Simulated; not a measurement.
# Si$_{2}$H$_{6}$S: nudged elastic band

The run: nudged elastic band of Si$_{2}$H$_{6}$S. Method and program: RKS PBE0-D4/def2-SVP.

Figures and captions count atoms from 1; the log counts them from 0 in places.

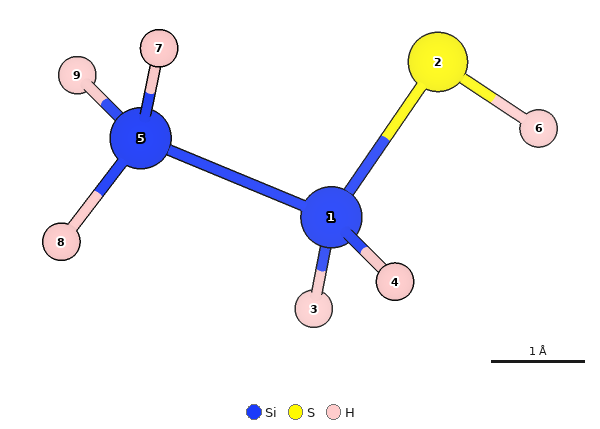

*The input geometry (ball-and-stick view, seen at a tilt; atoms are numbered from 1 in the order of the input).*

Bond lengths as drawn: H–S 1.34 Å, H–Si 1.49 Å, Si–Si 2.34 Å and S–Si 2.14 Å.

**Input**
```yaml
crystal:
  periodic: [false, false, false]
  atoms:
    - {symbol: Si, position_ang: [-0.400329, -0.716840, 0.235578]}
    - {symbol: S, position_ang: [1.523189, -1.647574, 0.398795]}
    - {symbol: H, position_ang: [-1.249297, -1.426071, -0.759963]}
    - {symbol: H, position_ang: [-1.113498, -0.743481, 1.541580]}
    - {symbol: Si, position_ang: [-0.011336, 1.487196, -0.440831]}
    - {symbol: H, position_ang: [1.051008, -2.845051, 0.785712]}
    - {symbol: H, position_ang: [0.822334, 2.192330, 0.567903]}
    - {symbol: H, position_ang: [-1.312156, 2.195956, -0.577402]}
    - {symbol: H, position_ang: [0.690185, 1.503537, -1.751373]}
basis:
  gaussian: {orbitals: def2-SVP}
hamiltonian: {xc: pbe0, dispersion: d4}
neb:
  images: 5
  climbing: true
  max_iterations: 40
  initial_path: idpp
  final_atoms:
    - {symbol: Si, position_ang: [-1.382462, -0.515250, 0.428045]}
    - {symbol: S, position_ang: [0.710797, -1.653126, 0.510447]}
    - {symbol: H, position_ang: [1.165540, -1.482640, -0.745015]}
    - {symbol: H, position_ang: [-1.064807, -0.102619, 1.860683]}
    - {symbol: Si, position_ang: [-0.150431, 1.339063, -0.409681]}
    - {symbol: H, position_ang: [0.380338, -2.938077, 0.264506]}
    - {symbol: H, position_ang: [1.173397, 1.621663, 0.230301]}
    - {symbol: H, position_ang: [-0.977486, 2.572019, -0.273814]}
    - {symbol: H, position_ang: [0.145213, 1.158968, -1.865472]}
```

Hardware: 2 threads of Arm Neoverse V2, 23 GiB of memory available, shared host.

Run as:
```bash
dft run in.yaml --threads 2 --pin off --events-out ev --progress --plain --max-ram 4352MiB
```

**Log**
```
Functional definition: PBE0
  name "PBE0"
  cite "Adamo & Barone, J. Chem. Phys. 110, 6158 (1999) doi:10.1063/1.478522"
  cite "Perdew, Burke & Ernzerhof, Phys. Rev. Lett. 77, 3865 (1996) doi:10.1103/PhysRevLett.77.3865"
  parent pbe
  parameter a = 0.25
  parameter kappa = 0.804
  parameter beta = 0.06672455060314922
  exchange = (1 - a)*pbe_x(kappa = kappa, mu = beta*pi^2/3) + a*exact_x
  correlation = pbe_c(beta = beta)
852 factors; integrals over basis functions are off by at most 3.0e-4 eV
mean field evaluation 1: about -26669.4896 eV, gradient 1.0e1 eV
mean field evaluation 2: about -26669.7546 eV, gradient 6.3e0 eV
mean field evaluation 4: about -26669.8624 eV, gradient 3.4e-1 eV
mean field evaluation 8: about -26669.8628 eV, gradient 1.7e-2 eV
mean field -26669.86276307 eV, -980.0993790604 hartree, gradient 1.9e-5 eV, S^2 0.000000; 0 other end points of the search recorded, 0 dependent functions left out
the calculation of the forces begins
reference -26669.86278991 eV, -980.0993800470 hartree; 25, 25 occupied and 59, 59 virtual orbitals, 852 factors
854 factors; integrals over basis functions are off by at most 7.2e-4 eV
mean field evaluation 16: about -26667.3526 eV, gradient 9.9e0 eV
mean field -26667.78528664 eV, -980.0230332100 hartree, gradient 6.5e-5 eV, S^2 0.000000; 0 other end points of the search recorded, 0 dependent functions left out
[... from here on the field's lines of each further geometry are left out, up to the last ...]
WARN: NEB end point (image 0): max|allowed force component| = 2.595e-1 eV/Å (the criterion of neb.relax_end_points is 1.000e-2). That is over neb.f_tol: it is no minimum, so the barrier can be far off. Relax it first
WARN: NEB end point (image 6): max|allowed force component| = 3.064e-1 eV/Å (the criterion of neb.relax_end_points is 1.000e-2). That is over neb.f_tol: it is no minimum, so the barrier can be far off. Relax it first
NEB iter   1: max|band force component| = 3.993e0 eV/Å  barrier→ = 3.9495 eV  barrier← = 1.8948 eV  Δτ_max = 0.2000 Å  (167 SCF iters)
NEB iter   2: max|band force component| = 2.481e0 eV/Å  barrier→ = 3.0749 eV  barrier← = 1.0202 eV  Δτ_max = 0.2000 Å  (136 SCF iters)
NEB iter   3: max|band force component| = 3.260e0 eV/Å  barrier→ = 2.7058 eV  barrier← = 0.6512 eV  Δτ_max = 0.0993 Å  (130 SCF iters)
NEB iter   4: max|band force component| = 1.040e0 eV/Å  barrier→ = 2.6288 eV  barrier← = 0.5741 eV  Δτ_max = 0.2000 Å  (122 SCF iters)
NEB iter   5: max|band force component| = 6.868e-1 eV/Å  barrier→ = 2.7807 eV  barrier← = 0.7260 eV  Δτ_max = 0.1976 Å  (123 SCF iters)
NEB iter   6: max|band force component| = 7.819e-1 eV/Å  barrier→ = 2.5915 eV  barrier← = 0.5369 eV  CI = image 3  Δτ_max = 0.1367 Å  (122 SCF iters)
NEB iter   7: max|band force component| = 1.038e0 eV/Å  barrier→ = 2.6438 eV  barrier← = 0.5892 eV  CI = image 3  Δτ_max = 0.0659 Å  (115 SCF iters)
NEB iter   8: max|band force component| = 6.510e-1 eV/Å  barrier→ = 2.6007 eV  barrier← = 0.5460 eV  CI = image 3  Δτ_max = 0.1115 Å  (114 SCF iters)
NEB iter   9: max|band force component| = 2.447e-1 eV/Å  barrier→ = 2.5569 eV  barrier← = 0.5022 eV  CI = image 3  Δτ_max = 0.1324 Å  (118 SCF iters)
NEB iter  10: max|band force component| = 1.035e-1 eV/Å  barrier→ = 2.5239 eV  barrier← = 0.4693 eV  CI = image 3  Δτ_max = 0.2000 Å  (123 SCF iters)
NEB iter  11: max|band force component| = 1.251e-1 eV/Å  barrier→ = 2.5088 eV  barrier← = 0.4541 eV  CI = image 3  Δτ_max = 0.0995 Å  (127 SCF iters)
NEB iter  12: max|band force component| = 7.333e-2 eV/Å  barrier→ = 2.5061 eV  barrier← = 0.4514 eV  CI = image 3  Δτ_max = 0.0730 Å  (111 SCF iters)
NEB iter  13: max|band force component| = 5.470e-2 eV/Å  barrier→ = 2.5047 eV  barrier← = 0.4500 eV  CI = image 3  Δτ_max = 0.0229 Å  (112 SCF iters)
NEB iter  14: max|band force component| = 5.539e-2 eV/Å  barrier→ = 2.5041 eV  barrier← = 0.4494 eV  CI = image 3  Δτ_max = 0.0115 Å  (113 SCF iters)
NEB iter  15: max|band force component| = 1.964e-2 eV/Å  barrier→ = 2.5037 eV  barrier← = 0.4490 eV  CI = image 3  Δτ_max = 0.0230 Å  (106 SCF iters)
NEB iter  16: max|band force component| = 7.685e-2 eV/Å  barrier→ = 2.5029 eV  barrier← = 0.4483 eV  CI = image 3  Δτ_max = 0.0460 Å  (23 SCF iters)
NEB iter  17: max|band force component| = 3.855e-2 eV/Å  barrier→ = 2.5022 eV  barrier← = 0.4475 eV  CI = image 3  Δτ_max = 0.0495 Å  (202 SCF iters)
NEB iter  18: max|band force component| = 1.870e-1 eV/Å  barrier→ = 2.5013 eV  barrier← = 0.4467 eV  CI = image 3  Δτ_max = 0.0844 Å  (24 SCF iters)
NEB iter  19: max|band force component| = 1.677e-1 eV/Å  barrier→ = 2.5013 eV  barrier← = 0.4466 eV  CI = image 3  Δτ_max = 0.0657 Å  (109 SCF iters)
NEB iter  20: max|band force component| = 1.175e-1 eV/Å  barrier→ = 2.5015 eV  barrier← = 0.4468 eV  CI = image 3  Δτ_max = 0.0212 Å  (113 SCF iters)
the calculation of the forces begins
reference -26667.64265758 eV, -980.0177916887 hartree; 25, 25 occupied and 59, 59 virtual orbitals, 854 factors
these checks for a lower state are left out or cut short: stability, starts, cluster_reference, orbital_swaps, neighbouring_geometries, increment
853 factors; integrals over basis functions are off by at most 9.8e-4 eV
mean field -26667.46634215 eV, -980.0113122163 hartree, gradient 2.2e-6 eV, S^2 0.000000; 0 other end points of the search recorded, 0 dependent functions left out
the calculation of the forces begins
reference -26667.46636921 eV, -980.0113132107 hartree; 25, 25 occupied and 59, 59 virtual orbitals, 853 factors
NEB iter  21: max|band force component| = 4.012e-2 eV/Å  barrier→ = 2.5011 eV  barrier← = 0.4465 eV  CI = image 3  CI's point: of a kind that is not told: the force calls were inconclusive, a negative curvature could not be distinguished from the path's own, the only one lies far off the path, or fixed occupations may fill a level only in part  Δτ_max = 0.0000 Å  (1321 SCF iters)
```

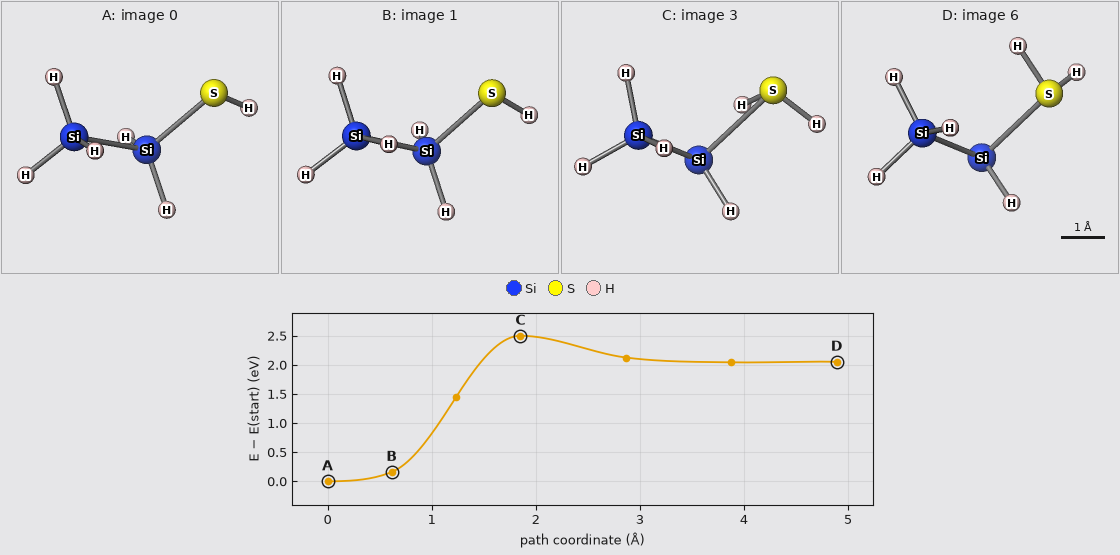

*Images of the last band (counted from 0; ball-and-stick, seen at a tilt) above the energy along the path; the line is a cubic interpolation that uses the forces.*

The highest image is number 3, 2.501 eV above the start and 0.446 eV above the end (the climbing image); the end lies 2.055 eV above the start. The path is 4.89 Å long. The band converged in 21 iterations. The end points carry forces over 0.1 eV/Å, so they aren't fully relaxed minima and the barriers are approximate.

```
Total energy: -26667.53625197 eV, -980.0138813546 hartree
Atom 0 at    -1.062576    -0.605294     0.146200 Å, force     0.001858    -0.006488     0.000531 eV/Å
Atom 1 at     1.244018    -1.669982    -0.063199 Å, force    -0.001729    -0.000181    -0.003823 eV/Å
Atom 2 at    -0.214173    -1.917394    -0.575388 Å, force     0.002576     0.003803     0.001575 eV/Å
Atom 3 at    -1.025862    -0.616723     1.658499 Å, force    -0.002203     0.001912    -0.001288 eV/Å
Atom 4 at    -0.136007     1.490682    -0.416207 Å, force     0.004124     0.001816     0.002206 eV/Å
Atom 5 at     1.012490    -2.534103     0.949303 Å, force    -0.001951     0.000241     0.002166 eV/Å
Atom 6 at     0.908682     1.939731     0.556928 Å, force    -0.000513    -0.000326    -0.002039 eV/Å
Atom 7 at    -1.214885     2.527521    -0.483096 Å, force    -0.000571    -0.000831     0.000906 eV/Å
Atom 8 at     0.488414     1.385564    -1.773041 Å, force    -0.001591     0.000055    -0.000233 eV/Å
Dipole moment:     0.052754    -0.230705     0.177006 e Å
```

**The last band as extended XYZ (Å, eV, eV/Å)**
```
9
Properties=species:S:1:pos:R:3:forces:R:3 image=0 energy=-26670.03735
Si   -0.4003   -0.7168    0.2356   -0.0103   0.0459  -0.0116
S     1.5232   -1.6476    0.3988    0.2595   0.1203  -0.0515
H    -1.2493   -1.4261   -0.7600   -0.1028  -0.0487  -0.1023
H    -1.1135   -0.7435    1.5416   -0.0895   0.0180   0.1220
Si   -0.0113    1.4872   -0.4408   -0.0080  -0.0592   0.0164
H     1.0510   -2.8451    0.7857   -0.0667  -0.1879   0.0600
H     0.8223    2.1923    0.5679    0.0794   0.0573   0.1033
H    -1.3122    2.1960   -0.5774   -0.1278   0.0645  -0.0115
H     0.6902    1.5035   -1.7514    0.0663  -0.0104  -0.1247
9
Properties=species:S:1:pos:R:3:forces:R:3 image=1 energy=-26669.87499
Si   -0.5013   -0.7229    0.1879    0.3480  -0.0751   0.0514
S     1.4996   -1.5213    0.2989    0.2222   0.0856   0.3300
H    -1.0894   -1.7046   -0.7578   -0.6541   0.2320  -0.0983
H    -1.1756   -0.7327    1.5275   -0.0611  -0.0897  -0.1110
Si   -0.0701    1.4901   -0.4516    0.0396  -0.0392  -0.0404
H     1.0412   -2.6568    0.8697    0.1313  -0.0984  -0.0401
H     0.9233    1.9271    0.5777    0.0063   0.0566  -0.0353
H    -1.2079    2.4598   -0.4594   -0.0644  -0.1407  -0.0017
H     0.5803    1.4612   -1.7929    0.0323   0.0690  -0.0544
9
Properties=species:S:1:pos:R:3:forces:R:3 image=2 energy=-26668.58902
Si   -0.7251   -0.6644    0.1638    1.6380  -0.3114   0.2254
S     1.3723   -1.5674    0.0992    0.7177   0.5528   0.7436
H    -0.6416   -1.8794   -0.6863   -1.9674   0.1183  -0.4152
H    -1.1372   -0.6729    1.6022   -0.3304  -0.2531  -0.1373
Si   -0.1093    1.5043   -0.4398    0.0009   0.0303  -0.1673
H     0.9763   -2.5673    0.9202    0.0705  -0.0389  -0.1065
H     0.9016    1.9048    0.5922   -0.0929  -0.0807  -0.0239
H    -1.1898    2.5331   -0.4831   -0.0863  -0.0742  -0.0095
H     0.5530    1.4092   -1.7683    0.0500   0.0568  -0.1093
9
Properties=species:S:1:pos:R:3:forces:R:3 image=3 energy=-26667.53623
Si   -1.0626   -0.6053    0.1462    0.0019  -0.0065   0.0005
S     1.2440   -1.6700   -0.0632   -0.0017  -0.0002  -0.0038
H    -0.2142   -1.9174   -0.5754    0.0026   0.0038   0.0016
H    -1.0259   -0.6167    1.6585   -0.0022   0.0019  -0.0013
Si   -0.1360    1.4907   -0.4162    0.0041   0.0018   0.0022
H     1.0125   -2.5341    0.9493   -0.0020   0.0002   0.0022
H     0.9087    1.9397    0.5569   -0.0005  -0.0003  -0.0020
H    -1.2149    2.5275   -0.4831   -0.0006  -0.0008   0.0009
H     0.4884    1.3856   -1.7730   -0.0016   0.0001  -0.0002
9
Properties=species:S:1:pos:R:3:forces:R:3 image=4 energy=-26667.90942
Si   -1.2469   -0.5581    0.2527   -0.0697   0.0106   0.0692
S     1.0091   -1.5996   -0.0407   -0.0978   0.0466  -0.0115
H     0.4616   -2.4466   -0.9330    0.2137  -0.2042  -0.1411
H    -0.8994   -0.4285    1.7364    0.0204   0.0943   0.0332
Si   -0.2401    1.5241   -0.3500    0.0077   0.0047   0.0178
H     0.9890   -2.5194    0.9505   -0.0629  -0.0142   0.0151
H     0.8391    2.0428    0.5566    0.0087   0.0276  -0.0074
H    -1.2968    2.5823   -0.4578    0.0019   0.0300   0.0116
H     0.3846    1.4031   -1.7147   -0.0219   0.0047   0.0132
9
Properties=species:S:1:pos:R:3:forces:R:3 image=5 energy=-26667.99224
Si   -1.2567   -0.6356    0.3310   -0.0015  -0.0002   0.0066
S     1.0293   -1.5606    0.3156   -0.0016   0.0006   0.0084
H     1.0854   -1.9673   -0.9744    0.0146   0.0132  -0.0017
H    -0.9340   -0.2803    1.7884   -0.0025   0.0045   0.0034
Si   -0.3122    1.4407   -0.4050    0.0010  -0.0028  -0.0023
H     0.7859   -2.8177    0.7593   -0.0095  -0.0086  -0.0076
H     0.8541    1.9764    0.3768    0.0029  -0.0025  -0.0054
H    -1.3965    2.4768   -0.3557    0.0010  -0.0022   0.0023
H     0.1448    1.3676   -1.8360   -0.0045  -0.0019  -0.0038
9
Properties=species:S:1:pos:R:3:forces:R:3 image=6 energy=-26667.98268
Si   -1.2544   -0.7478    0.4767   -0.3064  -0.0132  -0.0504
S     1.0089   -1.4966    0.4907    0.2483   0.0279   0.2089
H     1.3843   -1.2597   -0.7801    0.0822   0.0455  -0.2139
H    -0.9674   -0.2726    1.8964   -0.0033   0.0365   0.1062
Si   -0.3988    1.2876   -0.4083   -0.0674   0.0005   0.0327
H     0.9033   -2.8219    0.2601   -0.0179  -0.2224  -0.0107
H     0.8746    1.8057    0.1851    0.1276   0.0414   0.0624
H    -1.4261    2.3559   -0.2478   -0.0960   0.1049   0.0075
H    -0.1244    1.1495   -1.8728    0.0329  -0.0211  -0.1428
```

**Summary**

| quantity | value |
| --- | --- |
| outcome | converged |
| barrier, forward | 2.501 eV |
| barrier, backward | 0.447 eV |
| dipole moment (one image of the band) | 1.42 D |
| wall time | 3.1 min (CPU time 5.9 min) |
| peak memory | 0.45 GiB |
